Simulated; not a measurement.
# C3H3N: a spread of methods and bases

How do the results and run time of C3H3N respond when the settings are drawn wide?

Computed with an electronic-structure code, Gaussian basis. Level: the settings change from run to run.

### Step 1. The geometry

The geometry comes from an earlier relaxation with PBE0-D4 in a triple-zeta def2 set; it is a stationary point, not always the lowest conformer.

7 atoms, charge 0, spin multiplicity 1.

Atoms are counted from 1 here; the program's logs count them from 0.

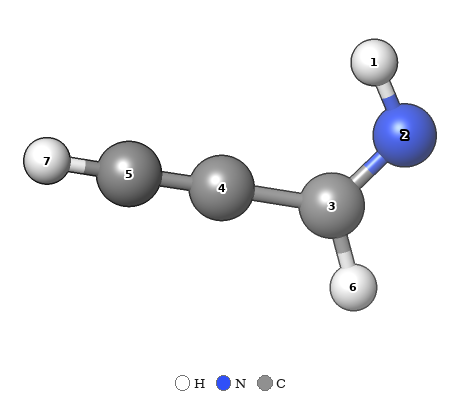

The geometry (hydrogen white, nitrogen blue, carbon grey); atoms are numbered from 1 in the order of the file.

### Step 2. r2SCAN50/aug-cc-pVTZ

Set apart from the defaults: atoms shaken by 0.15 Å.

in.yaml

```yaml
crystal:
  periodic: [false, false, false]
  atoms:
    - {symbol: H, position_ang: [0.114119, -1.810719, 0.348342]}
    - {symbol: N, position_ang: [0.446878, -1.440983, 0.846163]}
    - {symbol: C, position_ang: [0.792951, -0.285694, 0.924720]}
    - {symbol: C, position_ang: [0.094939, 0.684735, -0.175004]}
    - {symbol: C, position_ang: [-0.694152, 1.174970, -1.161669]}
    - {symbol: H, position_ang: [1.074483, 0.564113, 1.205266]}
    - {symbol: H, position_ang: [-1.347120, 1.469400, -1.903186]}
basis:
  gaussian: {orbitals: aug-cc-pVTZ}
hamiltonian: {xc: {name: r2SCAN50}}
```

The run is started by

```
$ dft run in.yaml --threads 4 --pin off --events-out ev --progress --plain --max-ram 10444MiB
```

The program printed:

```text
Functional definition: r2SCAN50
  name "r2SCAN50"
  cite "Bursch, Neugebauer, Ehlert & Grimme, J. Chem. Phys. 156, 134105 (2022) doi:10.1063/5.0086040"
  cite "Furness, Kaplan, Ning, Perdew & Sun, J. Phys. Chem. Lett. 11, 8208 (2020) doi:10.1021/acs.jpclett.0c02405"
  cite "Furness, Kaplan, Ning, Perdew & Sun, J. Phys. Chem. Lett. 11, 9248 (2020) doi:10.1021/acs.jpclett.0c03077"
  parent r2scan
  parameter a = 0.5
  parameter k0 = 0.174
  parameter k1 = 0.065
  parameter a1 = 4.9479
  exchange = (1 - a)*r2scan_x(k0 = k0, k1 = k1, a1 = a1) + a*exact_x
  correlation = r2scan_c
1101 factors; their error is unknown
mean field evaluation 1: about -4630.7519 eV, gradient 5.3e1 eV
mean field evaluation 2: about -4630.2731 eV, gradient 5.4e1 eV
mean field evaluation 4: about -4636.1413 eV, gradient 2.2e0 eV
mean field evaluation 8: about -4636.1578 eV, gradient 1.7e-1 eV
mean field evaluation 16: about -4636.1550 eV, gradient 2.7e-4 eV
mean field -4636.15496973 eV, -170.3755526387 hartree, gradient 3.6e-5 eV, S^2 0.000000; 0 other end points of the search recorded, 0 dependent functions left out
reference -4636.15498322 eV, -170.3755531345 hartree; 14, 14 occupied and 239, 239 virtual orbitals, 1101 factors
Total energy: -4636.15498322 eV, -170.3755531345 hartree
```

Wall time 3.4 s (4 threads of Arm Neoverse V1, shared host); peak memory 0.43 GiB.

### Step 3. PBE0-DH/def2-TZVP

Options: a grid of angular degree 23.

in.yaml

```yaml
crystal:
  periodic: [false, false, false]
  atoms:
    - {symbol: H, position_ang: [0.059636, -1.922297, 0.267067]}
    - {symbol: N, position_ang: [0.576942, -1.414235, 0.986273]}
    - {symbol: C, position_ang: [0.514796, -0.164093, 0.778380]}
    - {symbol: C, position_ang: [-0.172709, 0.476227, -0.299937]}
    - {symbol: C, position_ang: [-0.747492, 1.023622, -1.202926]}
    - {symbol: H, position_ang: [1.027905, 0.499807, 1.477002]}
    - {symbol: H, position_ang: [-1.259077, 1.500969, -2.005859]}
basis:
  gaussian: {orbitals: def2-TZVP, final_grid: {core_spheres: 8, valence_spheres: 7, degree: 23}}
hamiltonian: {xc: {name: PBE0-DH}}
output: {forces: true}
```

Launched as before.

The program printed, cut to the lines that bear on the results:

```text
Functional definition: PBE0-DH
  name "PBE0-DH"
  cite "Brémond & Adamo, J. Chem. Phys. 135, 024106 (2011) doi:10.1063/1.3604569"
  cite "Perdew, Burke & Ernzerhof, Phys. Rev. Lett. 77, 3865 (1996) doi:10.1103/PhysRevLett.77.3865"
[...]
938 factors; integrals over basis functions are off by at most 1.1e-3 eV
[...]
mean field -4640.30695286 eV, -170.5281352046 hartree, gradient 4.1e-6 eV, S^2 0.000000; 0 other end points of the search recorded, 0 dependent functions left out
4 core orbitals not correlated: weight in the atoms' cores, before any rotation towards them, 1.000 or more for the frozen orbitals, at most 0.000 for the correlated occupied ones
reference -4640.30697204 eV, -170.5281359095 hartree; 10, 10 occupied and 128, 128 virtual orbitals, 938 factors
second order -22.07404582 eV of doubles, -0.00000000 eV of singles
[...]
Total energy: -4643.06622777 eV, -170.6295366872 hartree
Atom 0 at     0.059636    -1.922297     0.267067 Å, force     0.085114     0.100931     0.116053 eV/Å
Atom 1 at     0.576942    -1.414235     0.986273 Å, force    -0.101586     0.166603    -0.164419 eV/Å
Atom 2 at     0.514796    -0.164093     0.778380 Å, force     0.088334    -0.142405     0.142525 eV/Å
Atom 3 at    -0.172709     0.476227    -0.299937 Å, force    -0.109303     0.072050    -0.168477 eV/Å
Atom 4 at    -0.747492     1.023622    -1.202926 Å, force     0.049657    -0.048501     0.077953 eV/Å
Atom 5 at     1.027905     0.499807     1.477002 Å, force    -0.068182    -0.098636    -0.091584 eV/Å
Atom 6 at    -1.259077     1.500969    -2.005859 Å, force     0.055965    -0.050042     0.087951 eV/Å
Dipole moment:    -0.204127     0.276453    -0.328181 e Å
```

Run time: 2.3 s. Hardware: 4 threads of Arm Neoverse V1, shared host; peak memory 0.46 GiB.

Largest force 0.255 eV/Å, dipole 2.28 D.

### Step 4. revPBE/def2-TZVPD

Options: charge -1, multiplicity 2, atoms shaken by 0.08 Å, a point charge of 0.50 e beside it, relativity set to scalar.

in.yaml

```yaml
crystal:
  periodic: [false, false, false]
  atoms:
    - {symbol: H, position_ang: [-0.064448, -1.901805, 0.220476]}
    - {symbol: N, position_ang: [0.546431, -1.356751, 0.981409]}
    - {symbol: C, position_ang: [0.473135, -0.088037, 0.683798]}
    - {symbol: C, position_ang: [-0.131315, 0.380169, -0.331766]}
    - {symbol: C, position_ang: [-0.736392, 0.918207, -1.253281]}
    - {symbol: H, position_ang: [1.087673, 0.370259, 1.438094]}
    - {symbol: H, position_ang: [-1.218459, 1.435548, -2.027421]}
basis:
  gaussian: {orbitals: def2-TZVPD, point_charges: [{charge: 0.50, position_ang: [5.947, -0.499, -0.897]}]}
total_charge: -1
magnetization: {spin_polarized: true, initial_magnetization: 1}
hamiltonian: {xc: {name: revPBE}, pseudopotentials: {relativity: scalar}}
output: {forces: true}
```

The command is unchanged.

The program printed, cut to the lines that bear on the results:

```text
Functional definition: revPBE
  name "revPBE"
  cite "Zhang & Yang, Phys. Rev. Lett. 80, 890 (1998) doi:10.1103/PhysRevLett.80.890"
  cite "Perdew, Burke & Ernzerhof, Phys. Rev. Lett. 77, 3865 (1996) doi:10.1103/PhysRevLett.77.3865"
[...]
854 factors; their error is unknown
[...]
mean field -4649.80181845 eV, -170.8770650793 hartree, gradient 2.5e-5 eV, S^2 0.753689; 6 other end points of the search recorded, 0 dependent functions left out
[...]
reference -4649.80187339 eV, -170.8770670981 hartree; 15, 14 occupied and 160, 161 virtual orbitals, 854 factors
Total energy: -4649.80187339 eV, -170.8770670981 hartree
Relativity: scalar
Atom 0 at    -0.064448    -1.901805     0.220476 Å, force     1.263881     0.919458     1.610105 eV/Å
Atom 1 at     0.546431    -1.356751     0.981409 Å, force    -1.184178    -5.744521    -0.708872 eV/Å
Atom 2 at     0.473135    -0.088037     0.683798 Å, force     2.878084    -1.015868     4.114163 eV/Å
Atom 3 at    -0.131315     0.380169    -0.331766 Å, force    -1.804052     3.052674    -3.210147 eV/Å
Atom 4 at    -0.736392     0.918207    -1.253281 Å, force    -0.807859     0.698041    -1.353161 eV/Å
Atom 5 at     1.087673     0.370259     1.438094 Å, force     0.288888     1.845243     0.193514 eV/Å
Atom 6 at    -1.218459     1.435548    -2.027421 Å, force    -0.443494     0.248744    -0.689024 eV/Å
Dipole moment:    -0.204243     0.307103    -0.196944 e Å
```

Wall time 7 s (4 threads of Arm Neoverse V1, shared host); peak memory 0.43 GiB.

Largest force 5.908 eV/Å, ⟨S²⟩ 0.754.

### Step 5. B3LYP5/def2-mTZVP

Options: charge +1, multiplicity 2.

in.yaml

```yaml
crystal:
  periodic: [false, false, false]
  atoms:
    - {symbol: H, position_ang: [0.059636, -1.922297, 0.267067]}
    - {symbol: N, position_ang: [0.576942, -1.414235, 0.986273]}
    - {symbol: C, position_ang: [0.514796, -0.164093, 0.778380]}
    - {symbol: C, position_ang: [-0.172709, 0.476227, -0.299937]}
    - {symbol: C, position_ang: [-0.747492, 1.023622, -1.202926]}
    - {symbol: H, position_ang: [1.027905, 0.499807, 1.477002]}
    - {symbol: H, position_ang: [-1.259077, 1.500969, -2.005859]}
basis:
  gaussian: {orbitals: def2-mTZVP}
total_charge: 1
magnetization: {spin_polarized: true, initial_magnetization: 1}
hamiltonian: {xc: {name: B3LYP5}}
output: {forces: true}
```

The command is unchanged.

The program printed, cut to the lines that bear on the results:

```text
Functional definition: B3LYP5
  name "B3LYP5"
  cite "Stephens, Devlin, Chabalowski & Frisch, J. Phys. Chem. 98, 11623 (1994) doi:10.1021/j100096a001"
  cite "Becke, Phys. Rev. A 38, 3098 (1988) doi:10.1103/PhysRevA.38.3098"
  cite "Lee, Yang & Parr, Phys. Rev. B 37, 785 (1988) doi:10.1103/PhysRevB.37.785"
  cite "Vosko, Wilk & Nusair, Can. J. Phys. 58, 1200 (1980) doi:10.1139/p80-159"
[...]
790 factors; integrals over basis functions are off by at most 9.9e-4 eV
[...]
mean field -4635.44592910 eV, -170.3494958763 hartree, gradient 6.5e-6 eV, S^2 0.765722; 4 other end points of the search recorded, 0 dependent functions left out
[...]
reference -4635.44614478 eV, -170.3495038023 hartree; 14, 13 occupied and 71, 72 virtual orbitals, 790 factors
Total energy: -4635.44614478 eV, -170.3495038023 hartree
Atom 0 at     0.059636    -1.922297     0.267067 Å, force    -0.542870    -1.662726     0.626921 eV/Å
Atom 1 at     0.576942    -1.414235     0.986273 Å, force    -0.198773     0.528847    -2.414045 eV/Å
Atom 2 at     0.514796    -0.164093     0.778380 Å, force     0.235502     2.256729     1.488162 eV/Å
Atom 3 at    -0.172709     0.476227    -0.299937 Å, force     1.271163    -1.736843     1.315168 eV/Å
Atom 4 at    -0.747492     1.023622    -1.202926 Å, force    -0.488745     0.429558    -1.001904 eV/Å
Atom 5 at     1.027905     0.499807     1.477002 Å, force    -0.109030    -0.012593     0.119314 eV/Å
Atom 6 at    -1.259077     1.500969    -2.005859 Å, force    -0.167246     0.197027    -0.133616 eV/Å
Dipole moment:    -0.192587     0.077343    -0.228489 e Å
```

Wall time 3.8 s (4 threads of Arm Neoverse V1, shared host).

Largest force 2.713 eV/Å, ⟨S²⟩ 0.766.

### Step 6. HF/aug-cc-pVTZ

This run has relativity set to scalar, high accuracy.

in.yaml, as its differences from that of step 5:

```diff
@@ -11,6 +11,5 @@
 basis:
-  gaussian: {orbitals: def2-mTZVP}
-total_charge: 1
-magnetization: {spin_polarized: true, initial_magnetization: 1}
-hamiltonian: {xc: {name: B3LYP5}}
+  gaussian: {orbitals: aug-cc-pVTZ}
+hamiltonian: {xc: {name: HF}, pseudopotentials: {relativity: scalar}}
+accuracy: high
 output: {forces: true}
```

The command is unchanged.

The program printed, cut to the lines that bear on the results:

```text
Functional definition: HF
  name "HF"
  cite "Fock, Z. Phys. 61, 126 (1930) doi:10.1007/BF01340294"
  parent pbe
[...]
3663 factors; integrals over basis functions are off by at most 2.9e-9 eV
[...]
mean field -4621.55858350 eV, -169.8391453387 hartree, gradient 8.8e-9 eV, S^2 0.000000; 0 other end points of the search recorded, 0 dependent functions left out
[...]
reference -4621.55858350 eV, -169.8391453387 hartree; 14, 14 occupied and 239, 239 virtual orbitals, 3663 factors
Total energy: -4621.55858350 eV, -169.8391453387 hartree
Relativity: scalar
Atom 0 at     0.059636    -1.922297     0.267067 Å, force     0.409458     0.336230     0.574629 eV/Å
Atom 1 at     0.576942    -1.414235     0.986273 Å, force    -0.531223     1.082742    -0.885534 eV/Å
Atom 2 at     0.514796    -0.164093     0.778380 Å, force     0.633587    -1.276034     1.055261 eV/Å
Atom 3 at    -0.172709     0.476227    -0.299937 Å, force    -1.398056     1.223960    -2.185934 eV/Å
Atom 4 at    -0.747492     1.023622    -1.202926 Å, force     0.914742    -0.862432     1.435982 eV/Å
Atom 5 at     1.027905     0.499807     1.477002 Å, force    -0.245583    -0.315884    -0.334199 eV/Å
Atom 6 at    -1.259077     1.500969    -2.005859 Å, force     0.217076    -0.188581     0.339794 eV/Å
Dipole moment:    -0.206950     0.307405    -0.335241 e Å
```

Wall time 14 s (4 threads of Arm Neoverse V1, shared host); peak memory 1.6 GiB.

Largest force 2.869 eV/Å, dipole 2.40 D.

(Continued in part 2 of 2.)
